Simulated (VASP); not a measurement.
# The band structure of CaC₂, by element

CaC₂, tetragonal, space group I4/mmm (No. 139); a = 3.869 Å and c = 6.404 Å. Computed with PBEsol and spin–orbit coupling in VASP (10 × 10 × 10 k-points). The size of the dots shows how much of each state lies on each element, as shares of the weight projected on atoms.

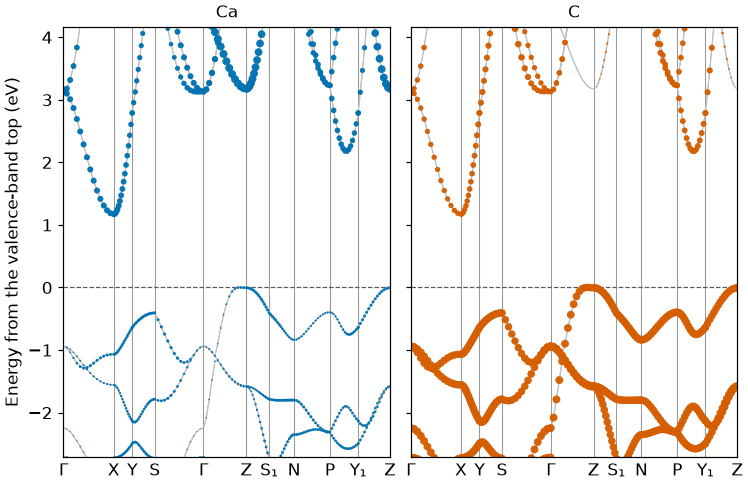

At the valence-band top, between Z and Γ (about 13 % of the way from Z), 89 % of the weight lies on C and 11 % on Ca. At the conduction-band bottom, at X, 56 % of the weight lies on Ca and 44 % on C. On the lines shown, the highest filled state is between Z and Γ (about 13 % of the way from Z), the lowest empty one at X. The gap between them is 1.17 eV and indirect; the smallest vertical gap is 2.24 eV, at X. Gaps from PBEsol tend to fall short of measured ones, often by a third or more. The run says nothing on whether this crystal structure is the stable one.

The run (VASP, SCF and bands, PBEsol, spin-orbit, CaC2, 3 atoms, k-mesh 10×10×10, cutoff 520 eV) took 2.7 min on 4 MPI ranks of AMD EPYC 7R43 (Zen 3), shared host.
